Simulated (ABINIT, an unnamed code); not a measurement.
# AlBiO3 (R3c): Bethe-Salpeter spectra with ABINIT, part 2 of 2

Aim: the absorption spectrum of AlBiO3 (R3c) with electron-hole interaction, and what each part of the kernel does.

ABINIT 10.8.3 and the unnamed code; LDA and many-body steps on it, plane waves. Known limits of the many-body steps: not at the basis limit; no spin-orbit coupling; coarse k mesh; bindings not settled in the k mesh.

So far. Step 5 (Excitons): The lowest state lies at 3.511 eV, 0.467 eV under the direct gap. Step 6 (Triplet (no exchange term)): The lowest triplet lies at 3.457 eV; without spin-orbit coupling triplets are dark, so no spectrum is read.

## Step 7: Beyond Tamm-Dancoff

Level of this step: Bethe-Salpeter equation on LDA with a scissors shift, plane waves, norm-conserving pseudopotentials (ABINIT).

run.abi reads:

```
acell 3*1.0 Angstrom
rprim 
  2.707567034593 1.563214556293 4.476274562592
  -2.707567034593 1.563214556293 4.476274562592
  0.000000000000 -3.126429112520 4.476274562616
ntypat 3
znucl 13 83 8
natom 10
typat 1 1 2 2 3 3 3 3 3 3
xred 
  0.278610000000 0.278610000000 0.278610000000
  0.778610000000 0.778610000000 0.778610000000
  0.005585000000 0.005585000000 0.005585000000
  0.505585000000 0.505585000000 0.505585000000
  0.549875000000 0.084381000000 0.985051000000
  0.049875000000 0.485051000000 0.584381000000
  0.985051000000 0.549875000000 0.084381000000
  0.485051000000 0.584381000000 0.049875000000
  0.584381000000 0.049875000000 0.485051000000
  0.084381000000 0.985051000000 0.549875000000
pp_dirpath "pseudos"
pseudos "Al.upf, Bi.upf, O.upf"
ecut 42
ngkpt 2 2 2
nshiftk 1
shiftk 0 0 0
kptopt 1
chksymbreak 0
istwfk *1
occopt 1
irdwfk 1
optdriver 99
bs_calctype 1
mbpt_sciss 0.999 eV
bs_loband 33
nband 50
bs_exchange_term 1
bs_coulomb_term 11
bs_coupling 1
bs_algorithm 1
bs_freq_mesh 0 8 0.05 eV
zcut 0.15 eV
ecuteps 3.6
ecutwfn 21
inclvkb 2
irdscr 1
indata_prefix "in"
outdata_prefix "out"
tmpdata_prefix "tmp"
```

Started as:

```sh
$ OMP_NUM_THREADS=1 mpirun -n 4 abinit run.abi > log
```

Numbers of over 12 decimals in the logs are rounded to 6 here.

The program printed:

```text
.Version 10.8.3 of ABINIT. v10.8.2 released Aug 2026.

 Symmetries : space group R3 c (#161); Bravais hR (rhombohedral)
[... echo of the input left out ...]
== DATASET  1 ==================================================================
-   mpi_nproc: 4, omp_nthreads: 1 (-1 if OMP is not activated)

--- !DatasetInfo
iteration_state: {dtset: 1, }
dimensions: {natom: 10, nkpt: 4, mband: 50, nsppol: 1, nspinor: 1, nspden: 1, mpw: 3540, }
cutoff_energies: {ecut:  21.0, pawecutdg:  -1.0, }
electrons: {nelect:   8.80000000E+01, charge:   0.00000000E+00, occopt:   1.00000000E+00, tsmear:   1.00000000E-02, }

 Exciton: Calculation of dielectric properties by solving the Bethe-Salpeter equation
 in frequency domain and reciprocal space on a transitions basis set.
 Based on a program developed by L. Reining, V. Olevano, F. Sottile,
 S. Albrecht, and G. Onida. Incorporated in ABINIT by M. Giantomassi.

.Using double precision arithmetic ; gwpc =  8

[... cell and pseudopotentials left out ...]
--------------------------------------------------------------------------------

 ==== K-mesh for the wavefunctions ====
 Number of points in the irreducible wedge :     4
[... list of points left out ...]
 Together with  6 symmetry operations and time-reversal symmetry
 yields     8 points in the full Brillouin Zone.

 ==== Q-mesh for the screening function ====
 Number of points in the irreducible wedge :     4
[... list of points left out ...]
 Together with  6 symmetry operations and time-reversal symmetry
 yields     8 points in the full Brillouin Zone.

 vcoul_init : cutoff-mode = AUXILIARY_FUNCTION
 q-points for optical limit:   1
     1)      0.000010    0.000020    0.000030
 setmesh: FFT mesh size selected  =    30x   30x   30
          total number of points  =        27000

[...]
q = (  1.331591  0.000000  0.000000) [r.l.u.]
 q = (  0.000000  1.331591  0.000000) [r.l.u.]
 q = (  0.000000  0.000000  1.331591) [r.l.u.]
 q = (  0.814326 -0.814326  0.000000) [r.l.u.]
 q = (  0.470151  0.470151 -0.940302) [r.l.u.]
 q = (  1.346281  1.346281  1.346281) [r.l.u.]
 Number of electrons calculated from density =   87.9473; Expected =   88.0000
 average of density, n =  0.114646
 r_s =    1.2770
 omega_plasma =   32.6615 [eV]

. Writing resonant excitonic Hamiltonian on file out_BSR; file size=   0.00 [Gb].
. Writing coupling excitonic Hamiltonian on file out_BSC; file size=   0.00 [Gb].
. Direct diagonalization of the full excitonic Hamiltonian, Matrix size= 1152
. Using LAPACK sequential version to solve FHv = ev with H positive definite.
 First excitonic eigenvalue:    3.51 [eV].
 Last  excitonic eigenvalue:   11.83 [eV].

 GW  direct gap       3.98  0.00 [eV]
 EXC direct gap       3.51  0.00 [eV]
 EXC binding energy   0.47  0.00 [eV]

 Excitonic eigenvalues up to the GW energy gap [eV]
577 (  3.51  0.00)
578 (  3.51  0.00)
579 (  3.52  0.00)

 Macroscopic dielectric function:
 omega [eV] <KS_RPA_nlf>  <GW_RPA_nlf>  <BSE>
   0.0000   6.7439   0.0000   5.7110   0.0000   6.2606   0.0000
   0.0500   6.7447   0.0046   5.7114   0.0024   6.2612   0.0037
   0.1000   6.7470   0.0092   5.7126   0.0047   6.2630   0.0074
[...]
0.4000   6.7933   0.0377   5.7362   0.0191   6.3004   0.0303
   0.4500   6.8066   0.0426   5.7430   0.0216   6.3111   0.0342

 Writing KS-RPA macroscopic dielectric function without local fields to file: out_RPA_NLF_MDF
 Writing GW-RPA macroscopic dielectric function without local fields to file: out_GW_NLF_MDF
 Writing EXC Macroscopic dielectric function to file: out_EXC_MDF

== END DATASET(S) ==============================================================
================================================================================

 -outvars: echo values of variables after computation  --------
           etotal      0.0000000000E+00
            nband          50
             nkpt           4
          spgroup         161
 [... the other variables as echoed above ...]

 Calculation completed.
```

This step gave:

```
direct gap of the transition levels              : 3.978 eV
transitions in the window                        : 576
lowest state                                     : 3.51 eV
binding of the lowest state below the direct gap : 0.4680 eV
Coulomb term of one mesh cell                    : 0.5533 eV
```

The binding is 0.85 times the screened Coulomb term of one mesh cell (0.55 eV), so it is not shown settled.

The lowest state lies at 3.510 eV, 0.468 eV under the direct gap.

## Step 8: Dielectric constant by perturbation theory

This step: unnamed code; DFT, LDA, linear response to an electric field, plane waves, PAW.

ε∞ sets how strongly the crystal screens. Perturbation theory gives it with local fields and without a sum over empty bands.

input.yaml reads:

```yaml
crystal:
  lattice:
    - [2.7075670346, 1.5632145563, 4.4762745626]
    - [-2.7075670346, 1.5632145563, 4.4762745626]
    - [0.0, -3.1264291125, 4.4762745626]
  atoms:
    - { symbol: Al, position: [0.27861, 0.27861, 0.27861] }
    - { symbol: Al, position: [0.77861, 0.77861, 0.77861] }
    - { symbol: Bi, position: [0.005585, 0.005585, 0.005585] }
    - { symbol: Bi, position: [0.505585, 0.505585, 0.505585] }
    - { symbol: O, position: [0.549875, 0.084381, 0.985051] }
    - { symbol: O, position: [0.049875, 0.485051, 0.584381] }
    - { symbol: O, position: [0.985051, 0.549875, 0.084381] }
    - { symbol: O, position: [0.485051, 0.584381, 0.049875] }
    - { symbol: O, position: [0.584381, 0.049875, 0.485051] }
    - { symbol: O, position: [0.084381, 0.985051, 0.549875] }
kpoints:
  mp_grid: { grid: [6, 6, 6] }
hamiltonian:
  xc: lda
scf:
  occupations: { method: fixed }
dielectric: {}
```

Started as:

```sh
$ dft run input.yaml --threads 4 --pin off --max-ram 7372MiB --backend cpu --events-out ev --progress --plain --runs-dir out
```

The program printed:

```text
Engine: dft, aarch64-unknown-linux-gnu
Pseudopotentials: kind: paw
Pseudopotential: Al, paw, valence charge 3, recommended cutoff 420 eV (normal), Al.paw
Pseudopotential: Bi, paw, valence charge 15, recommended cutoff 420 eV (normal), Bi.paw
Pseudopotential: O, paw, valence charge 6, recommended cutoff 420 eV (normal), O.paw
Functional definition: SPW92
  exchange = slater_x
  correlation = pw_c
[...]
site 6:
[...]
site 7:
[...]
site 8:
[...]
0.38944    0.31153   -2.54707
    site 9:
        -2.80059   -0.24737    0.46140
        -0.04634   -2.65408    0.28167
         0.46452    0.18150   -2.54707
  Z* charge neutrality: 1.152e-2 e pre-enforcement
  solved inside a basis spanned on kpoints, on 6×6×6 k-points, its susceptibility summed on 10×10×10: ε∞ is read to err by 2.3e-2, Z* by 2.3e-2 e (field_mesh: kpoints solves on kpoints); Z* is corrected for what the basis lacks
[key lines of the parts left out:]
SCF converged after 8 iterations
Free energy (F): -28535.778424 eV
Fermi energy:    10.095743 eV
```

Wall time 89 s (4 threads); peak memory 1.7 GiB; 5.7 min of CPU time.

The field response gives a mean ε∞ of 6.16, which the model screening below takes as its input.

## Step 9: Model screening

This step: ABINIT 10.8.3; Bethe-Salpeter equation on LDA with a scissors shift, plane waves, norm-conserving pseudopotentials.

Changes to run.abi since step 7:

```diff
@@ -34,9 +34,9 @@
 mbpt_sciss 0.999 eV
-bs_loband 33
-nband 50
+bs_loband 28
+nband 51
 bs_exchange_term 1
-bs_coulomb_term 11
-bs_coupling 1
-bs_algorithm 1
-bs_freq_mesh 0 8 0.05 eV
+bs_coulomb_term 21
+bs_coupling 0
+bs_algorithm 2
+bs_freq_mesh 0 10 0.1 eV
 zcut 0.15 eV
@@ -45,3 +45,6 @@
 inclvkb 2
-irdscr 1
+mdf_epsinf 6.15
+irdden 1
+bs_haydock_niter 300
+bs_haydock_tol -0.02 0
 indata_prefix "in"
```

Started as:

```sh
$ OMP_NUM_THREADS=1 mpirun -n 4 abinit run.abi > log
```

The program printed:

```text
.Version 10.8.3 of ABINIT. v10.8.2 released Aug 2026.

 Symmetries : space group R3 c (#161); Bravais hR (rhombohedral)
[... echo of the input left out ...]
== DATASET  1 ==================================================================
-   mpi_nproc: 4, omp_nthreads: 1 (-1 if OMP is not activated)

--- !DatasetInfo
iteration_state: {dtset: 1, }
dimensions: {natom: 10, nkpt: 4, mband: 51, nsppol: 1, nspinor: 1, nspden: 1, mpw: 3540, }
cutoff_energies: {ecut:  21.0, pawecutdg:  -1.0, }
[...]
0.1000   7.0651   0.0093   6.0003   0.0048   6.7810   0.0080
   0.2000   7.0744   0.0187   6.0051   0.0096   6.7889   0.0160
[...]
0.8000   7.2687   0.0817   6.1034   0.0404   6.9537   0.0687
   0.9000   7.3268   0.0943   6.1322   0.0461   7.0026   0.0789

== END DATASET(S) ==============================================================
================================================================================

 -outvars: echo values of variables after computation  --------
           etotal      0.0000000000E+00
            nband          51
             nkpt           4
          spgroup         161
 [... the other variables as echoed above ...]

 Calculation completed.
```

Numbers from this step:

```
direct gap of the transition levels : 3.978 eV
transitions in the window           : 952
Coulomb term of one mesh cell       : 0.6858 eV
```

The ε₂ has structure finer than the step of the table below, so its rows give means over 0.5 eV, whole bins alone (the curve runs from 0 to 10 eV). Peaks (eV: height): BSE 3.40: 13.0, 4.50: 18.8, 5.90: 11.3; no electron-hole interaction 4.00: 9.10, 5.10: 16.5, 5.90: 13.5, 6.50: 10.4, 7.80: 9.81; Kohn-Sham, no shift 3.00: 9.10, 4.10: 16.5, 4.90: 13.5, 5.50: 10.4, 6.80: 9.80.

Mean over the three Cartesian directions of q; broadening 0.15 eV; transition window only. Limits: finite bands, cutoff and mesh; no spin-orbit coupling; coarse k mesh; exciton not shown settled in the k mesh. ε₂ against photon energy; means over each step:

| photon energy (eV) | BSE | no electron-hole interaction | Kohn-Sham, no shift |
| --- | --- | --- | --- |
| 0.5 | 0.0417 | 0.0248 | 0.0491 |
| 1.0 | 0.0916 | 0.0528 | 0.110 |
| 1.5 | 0.163 | 0.0884 | 0.206 |
| 2.0 | 0.291 | 0.140 | 0.413 |
| 2.5 | 0.612 | 0.230 | 1.39 |
| 3.0 | 2.64 | 0.433 | 6.00 |
| 3.5 | 8.40 | 1.41 | 5.29 |
| 4.0 | 7.96 | 6.01 | 12.0 |
| 4.5 | 14.2 | 5.31 | 11.1 |
| 5.0 | 10.6 | 12.0 | 9.74 |
| 5.5 | 7.93 | 11.1 | 8.50 |
| 6.0 | 8.88 | 9.73 | 7.75 |
| 6.5 | 5.70 | 8.50 | 6.79 |
| 7.0 | 5.08 | 7.75 | 7.46 |
| 7.5 | 4.57 | 6.80 | 5.02 |
| 8.0 | 3.65 | 7.45 | 3.14 |
| 8.5 | 2.10 | 5.02 | 1.94 |
| 9.0 | 1.59 | 3.14 | 1.22 |
| 9.5 | 1.55 | 1.94 | 1.55 |

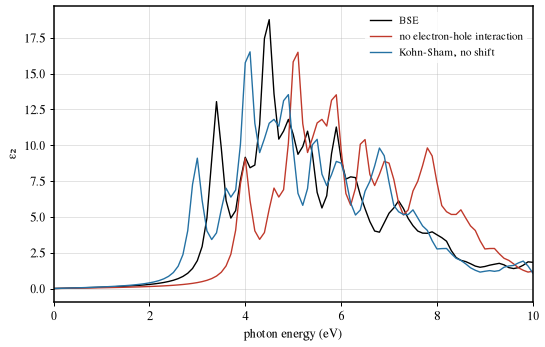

ε₂ against photon energy.

## Step 10: Empty states on the mesh, 4×4×4 mesh, 68 bands

This step: DFT, LDA, plane waves, norm-conserving pseudopotentials.

Changes to run.abi since step 9:

```diff
@@ -23,28 +23,15 @@
 ecut 42
-ngkpt 2 2 2
+ngkpt 4 4 4
 nshiftk 1
-shiftk 0 0 0
-kptopt 1
+shiftk 0.11 0.21 0.31
+kptopt 3
 chksymbreak 0
+iscf -2
+irdden 1
 istwfk *1
-occopt 1
-irdwfk 1
-optdriver 99
-bs_calctype 1
-mbpt_sciss 0.999 eV
-bs_loband 28
-nband 51
-bs_exchange_term 1
-bs_coulomb_term 21
-bs_coupling 0
-bs_algorithm 2
-bs_freq_mesh 0 10 0.1 eV
-zcut 0.15 eV
-ecuteps 3.6
-ecutwfn 21
-inclvkb 2
-mdf_epsinf 6.15
-irdden 1
-bs_haydock_niter 300
-bs_haydock_tol -0.02 0
+nband 68
+nbdbuf 6
+tolwfr 1e-09
+nstep 60
+prtvol 0
 indata_prefix "in"
```

The program printed:

```text
.Version 10.8.3 of ABINIT. v10.8.2 released Aug 2026.

 Symmetries : space group R3 c (#161); Bravais hR (rhombohedral)
[... echo of the input left out ...]
== DATASET  1 ==================================================================
-   mpi_nproc: 4, omp_nthreads: 1 (-1 if OMP is not activated)

--- !DatasetInfo
iteration_state: {dtset: 1, }
dimensions: {natom: 10, nkpt: 64, mband: 68, nsppol: 1, nspinor: 1, nspden: 1, mpw: 9995, }
cutoff_energies: {ecut:  42.0, pawecutdg:  -1.0, }
[...]
0.52544    0.52750    0.52946    0.62579    0.63097    0.63129    0.67432    0.67652
   0.70803    0.72407    0.72445    0.75763    0.82677    0.85224    0.85510    0.87394
   0.90081    0.90534    0.91265    0.91675
 prteigrs : prtvol=0 or 1, do not print more k-points.

== END DATASET(S) ==============================================================
================================================================================

 -outvars: echo values of variables after computation  --------
            nband          68
             nkpt          64
          spgroup         161
 [... the other variables as echoed above ...]

 Calculation completed.
```

Numbers from this step:

| Quantity | Value |
| --- | --- |
| gap | 2.876 eV |
| k of the valence top | -0.4725, -0.4475, -0.1725 |
| k of the conduction bottom | -0.4725, -0.4475, 0.0775 |
| least direct gap | 3.038 eV |
| k points computed | 64 |
| lowest point of the top converged band, above the valence top | 13.28 eV |

On this mesh the gap is 2.876 eV.

## Step 11: Denser, shifted k mesh (4×4×4)

This step: Bethe-Salpeter equation on LDA with a scissors shift, plane waves, norm-conserving pseudopotentials.

Changes to run.abi since step 10:

```diff
@@ -28,10 +28,23 @@
 chksymbreak 0
-iscf -2
+istwfk *1
+occopt 1
+irdwfk 1
+optdriver 99
+bs_calctype 1
+mbpt_sciss 0.999 eV
+bs_loband 30
+nband 51
+bs_exchange_term 1
+bs_coulomb_term 21
+bs_coupling 0
+bs_algorithm 2
+bs_freq_mesh 0 10 0.1 eV
+zcut 0.15 eV
+ecuteps 3
+ecutwfn 21
+inclvkb 2
+mdf_epsinf 6.15
 irdden 1
-istwfk *1
-nband 68
-nbdbuf 6
-tolwfr 1e-09
-nstep 60
-prtvol 0
+bs_haydock_niter 300
+bs_haydock_tol -0.02 0
 indata_prefix "in"
```

The program printed:

```text
.Version 10.8.3 of ABINIT. v10.8.2 released Aug 2026.

 Symmetries : space group R3 c (#161); Bravais hR (rhombohedral)
[... echo of the input left out ...]
== DATASET  1 ==================================================================
-   mpi_nproc: 4, omp_nthreads: 1 (-1 if OMP is not activated)

--- !DatasetInfo
iteration_state: {dtset: 1, }
dimensions: {natom: 10, nkpt: 64, mband: 51, nsppol: 1, nspinor: 1, nspden: 1, mpw: 3545, }
cutoff_energies: {ecut:  21.0, pawecutdg:  -1.0, }
[...]
0.1000   5.2821   0.0050   4.6042   0.0028   5.1120   0.0044
   0.2000   5.2871   0.0100   4.6070   0.0056   5.1164   0.0088
[...]
0.8000   5.3895   0.0424   4.6640   0.0233   5.2058   0.0369
   0.9000   5.4196   0.0486   4.6805   0.0265   5.2320   0.0421

== END DATASET(S) ==============================================================
================================================================================

 -outvars: echo values of variables after computation  --------
           etotal      0.0000000000E+00
            nband          51
             nkpt          64
          spgroup         161
 [... the other variables as echoed above ...]

 Calculation completed.
```

This step gave:

```
direct gap of the transition levels : 4.037 eV
transitions in the window           : 6720
Coulomb term of one mesh cell       : 0.3429 eV
```

## Step 12: The runs together

| run | mesh | transitions | broadening (eV) | direct gap (eV) | lowest state (eV) | binding (eV) | mesh cell's term (eV) | tallest peak (eV) | height |
| --- | --- | --- | --- | --- | --- | --- | --- | --- | --- |
| excitons | 2×2×2 | 952 | 0.15 | 3.978 | 3.511 | 0.467 | 0.553 | 4.60 | 19.8 |
| triplet (no exchange term) | 2×2×2 | 576 | 0.15 | 3.978 | 3.457 | 0.521 | 0.553 | - | - |
| beyond Tamm-Dancoff | 2×2×2 | 576 | 0.15 | 3.978 | 3.510 | 0.468 | 0.553 | 4.55 | 19.4 |
| model screening | 2×2×2 | 952 | 0.15 | 3.978 | - | - | 0.686 | 4.50 | 18.8 |
| denser, shifted k mesh (4×4×4) | 4×4×4 | 6720 | 0.15 | 4.037 | - | - | 0.343 | 5.20 | 10.7 |

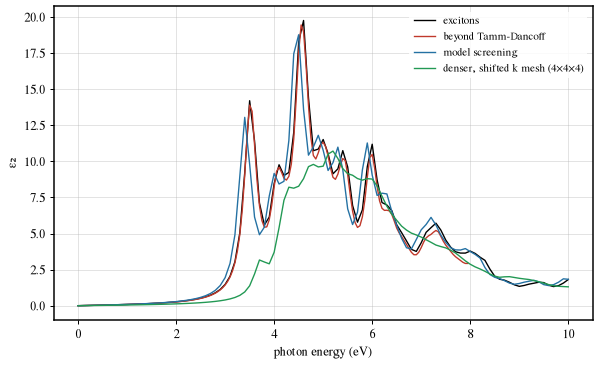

The spectra of the runs.

## Step 13: Outcome

```yaml
excitons: lowest state 3.511 eV (not settled in the k mesh)
triplet_no_exchange_term: lowest state 3.457 eV (not settled in the k mesh)
beyond_tamm_dancoff: lowest state 3.510 eV (not settled in the k mesh)
model_screening: tallest peak 4.5 eV
denser_shifted_k_mesh_4x4x4: tallest peak 5.2 eV
```

What this shows: On the 2×2×2 mesh the lowest exciton lies at 3.511 eV, 0.467 eV below the direct gap; one cell of the mesh carries a screened Coulomb term of 0.55 eV by a cubic estimate, rough for this lattice, so this binding is not shown settled. Triplet (no exchange term), against «excitons (2×2×2)»: the lowest state moves by −0.054 eV (keys changed: bs_loband, nband, bs_exchange_term and bs_freq_mesh). Triplets are dark. Beyond Tamm-Dancoff, against «excitons (2×2×2)»: the lowest state stays within 0.01 eV (keys changed: bs_loband, nband, bs_coupling and bs_freq_mesh). Model screening, against «excitons (2×2×2)»: the tallest peak goes from 4.60 eV to 4.50 eV (keys changed: bs_coulomb_term, bs_algorithm, irdscr, mdf_epsinf, irdden, bs_haydock_niter and bs_haydock_tol). Denser, shifted k mesh (4×4×4), against «model screening (2×2×2)»: the tallest peak goes from 4.50 eV to 5.20 eV (keys changed: ngkpt, shiftk, kptopt, bs_loband, ecuteps and the band window). For «beyond Tamm-Dancoff» the program prints the energy to 0.01 eV alone, so further digits and smaller shifts mean nothing. A rigid shift treats all transitions alike. In the G0W0 table the openings from the upper filled bands to the empty bands at the same k run from +1.00 to +1.63 eV (median +1.63), where the shift is +1.00 eV, so peaks stand off by such differences. Lines within a few meV of each other can be one level split by numerical noise, or distinct levels. Screening is static and electronic alone, and only transitions inside the band window count. The 2×2×2 mesh is coarse for this cell, which bears on the long-range parts of exchange and screening. Where an edge is built on 6p states of lead, bismuth or thallium, scalar-relativistic gaps usually stand too wide, by a few tenths to over one eV. The many-body steps are scalar-relativistic: spin-orbit coupling is not in them.

[Paths, hosts, dates, memory and timing lines, banners, echoed tables and standing remarks are left out of the program output.]

[Logs are printed without paths, hosts, clocks, repeated set-up lines and the standing remarks that a program may print on its own settings, such as how far it seeks lower states.]

[Runs of the session that timed out or met a known fault of the program may be left out.]

[Hosts, paths, dates, database ids (printed as entryN), source tags and the programs' standing remarks are cut or masked in the printed files.]

[G0W0 gaps are taken among the corrected bands and points alone; a level outside them can change the order at an edge.]

[Where the unnamed code stands beside ABINIT at settings called matched, ABINIT's density can come from a denser mesh and the files from another edition; pairs whose starting gaps differed by over 0.03 eV were left out, so agreement reads better than it is.]
